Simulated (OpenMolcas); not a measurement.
**Run report: Ti³⁺, multiconfigurational calculation**

- system: Ti³⁺, among 5 point charges of −1.5 e at 2.07 Å, square pyramid (C4v), axial distortion 1.01, whose field is part of the energies.
- method: state-averaged SS-CASPT2, IPEA shift 0.25, imaginary shift 0.1 hartree, closed shells 3s 3p correlated, active space 1 electron in the shell 3d, basis ANO-RCC-VDZP, DKH2 scalar Hamiltonian, spin-orbit coupling by RASSI with atomic mean-field integrals (OpenMolcas)

Input file:
```
&GATEWAY
Coord
1

Ti 0.0 0.0 0.0
Basis=ANO-RCC-VDZP
Group=NoSym
NoMove
AngMom=0.0 0.0 0.0
AMFI
XField
5 Angstrom 0
2.070000 0.000000 0.000000 -1.500000
0.000000 2.070000 0.000000 -1.500000
-2.070000 0.000000 0.000000 -1.500000
0.000000 -2.070000 0.000000 -1.500000
0.000000 0.000000 2.090700 -1.500000
&SEWARD
&RASSCF
FileOrb=start.orb
Symmetry=1
Spin=2
nActEl=1 0 0
Inactive=9
Ras2=5
CIRoot=5 5 1
SDav=5
CIMx=300
Iter=120 100
PrWF=0.3
OrbListing=Nothing
MaxOrb=0
>>> COPY $Project.JobIph JOB001
&RASSI
NrOfJobIphs=1 5
1 2 3 4 5
IphNames
JOB001
EJob
SpinOrbit
DIPRint=1.0
SOCoupling=1000.0
Subsets=2
Property=9
'ANGMOM' 1 'ANGMOM' 2 'ANGMOM' 3 'MLTPL  1' 1 'MLTPL  1' 2 'MLTPL  1' 3
'AMFI' 1 'AMFI' 2 'AMFI' 3
SOProperty=3
'ANGMOM' 1 'ANGMOM' 2 'ANGMOM' 3
>>> COPY JOB001 $Project.JobIph
&CASPT2
Multistate=5 1 2 3 4 5
NoMult
Frozen=5
IPEA=0.25
Imaginary=0.1
MaxIter=60
WThr=0.0 0.3 0.05
PrWF=0.5
NoMix
```

The file start.orb holds starting orbitals from an earlier step. A driver script formed the levels outside the program, from RASSI's spin-orbit matrix and the CASPT2 energies (for multi-state variants, the effective Hamiltonian), averaged over the components of each term or state. The log and the time are those of the CASPT2 step.

Hardware: 1 CPU thread, shared host.

Run as:
```bash
OMP_NUM_THREADS=1 MOLCAS_MEM=1689 MOLCAS_PROJECT=a pymolcas a.inp > a.log  # once for each step of the input, in one work folder
```

The program's output (extracts):
```
--- CASPT2 ---
Orbital specifications:
      -----------------------

      Symmetry species                           1
                                                 a
      Frozen orbitals                            5
      Inactive orbitals                          4
      Active orbitals                            5
      Secondary orbitals                        20
      Deleted orbitals                           0
      Number of basis functions                 34
Type of calculation                        SS-CASPT2
      Fock operator                              state-specific
      IPEA shift                                 0.25
      Real shift                                 0.00
      Imaginary shift                            0.10
      The input orbitals will be transformed to quasi-canonical
Reference energy:        -856.8459858678
      E2 (Non-variational):      -0.2102748907
      Shift correction:          -0.0000885890
      E2 (Variational):          -0.2103634796
      Total energy:            -857.0563493475
      Residual norm:              0.0000000816
      Reference weight:           0.96018
      Contributions to the CASPT2 correlation energy
      Active & Virtual Only:         -0.0000000007
      One Inactive Excited:          -0.0402015796
      Two Inactive Excited:          -0.1700733104
Reference energy:        -856.8449214704
      E2 (Non-variational):      -0.2088358697
      Shift correction:          -0.0000866316
      E2 (Variational):          -0.2089225013
      Total energy:            -857.0538439717
      Residual norm:              0.0000000885
      Reference weight:           0.96070
      Contributions to the CASPT2 correlation energy
      Active & Virtual Only:         -0.0000000002
      One Inactive Excited:          -0.0399294231
      Two Inactive Excited:          -0.1689064465
::    CASPT2 Root  1     Total energy:   -857.05634935
::    CASPT2 Root  2     Total energy:   -857.05384397
::    CASPT2 Root  3     Total energy:   -857.05384397
::    CASPT2 Root  4     Total energy:   -857.03515085
::    CASPT2 Root  5     Total energy:   -857.01376110
```

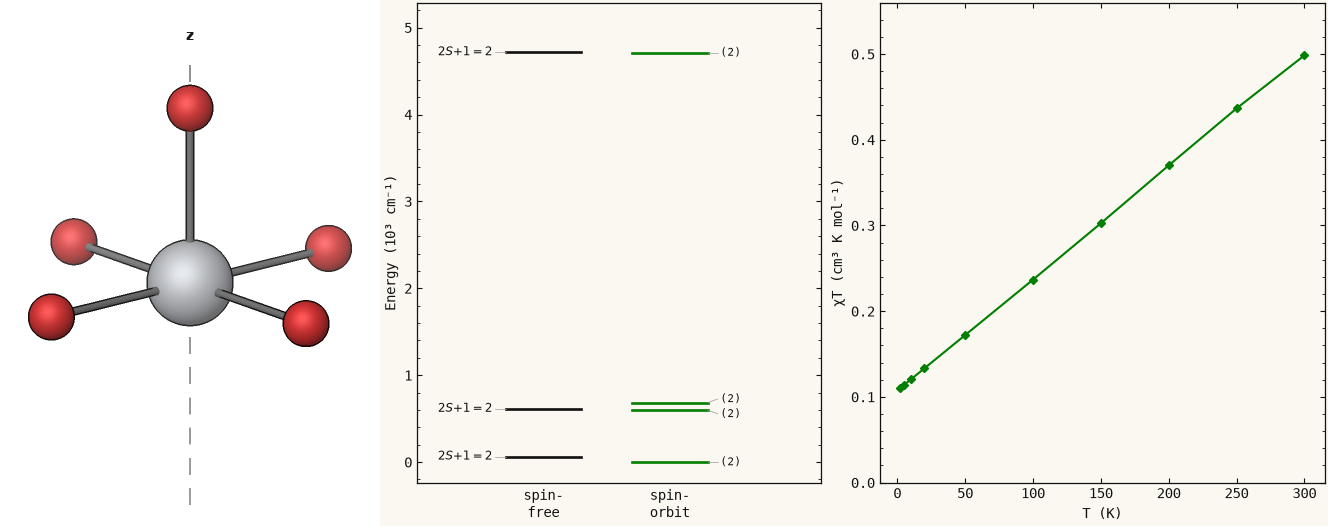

**Figure 1.** Ti³⁺ (3d) among 5 point charges of −1.5 e at 2.07 Å, arranged as: square pyramid (C4v), axial distortion 1.01, with its levels and susceptibility. Labels give the representation in O, Td, D4 or D3 as the site allows (double group for half-integer spin) where it could be assigned and, in brackets, the degeneracy; spin-free states, where drawn, share the zero of the spin-orbit levels. Powder susceptibility by Van Vleck's formula. The ground level is a Kramers doublet, 100 % from states of spin multiplicity 2. Its principal g values are 0.33, 0.33 and 1.79, easy-axis. The next level lies at 598 cm⁻¹. χT is 0.110 cm³ K mol⁻¹ at 2 K and 0.498 at 300 K, an effective moment of 2.00 μB.

Key numbers:

- outcome: converged
- energy of the lowest spin-free term: −857.05635 hartree
- energy of the lowest spin-orbit level: −857.05663 hartree
- CASPT2 correlation energy: −0.2104 hartree
- largest spread among components of a term: 0.0 cm⁻¹
- lowest reference weight: 0.960
- wall time: 0.62 s

Remarks:

To bear in mind: point charges lack covalency, field too small at true ligand charges.
